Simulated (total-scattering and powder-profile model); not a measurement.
# G(r) of LiCu₂P₂ with X-rays and with neutrons

LiCu₂P₂ in the tetragonal space group I4/mmm; a = 3.887 Å and c = 9.550 Å. Both functions were computed from this structure, cut at Q = 25 Å⁻¹.

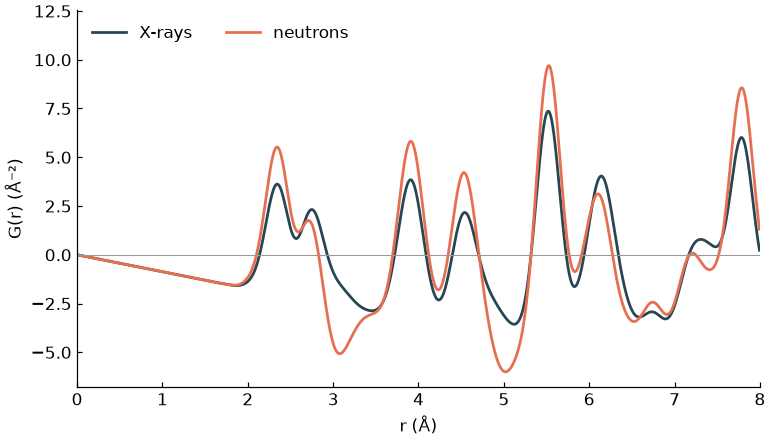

Every pair of atoms contributes at the same distance to both curves, but not with the same weight, since it counts by the product of what both atoms scatter. Li–Cu pairs, nearest at 3.08 Å, have a weight of 0.26 with X-rays and −0.65 with neutrons (1 would be a pair of average scatterers). With a negative weight such pairs lower the curve where they lie. X-rays weigh atoms by their electrons (Cu 29, P 15 and Li 3), neutrons by nuclear scattering lengths (Cu 7.7 fm, P 5.1 fm and Li −1.9 fm).
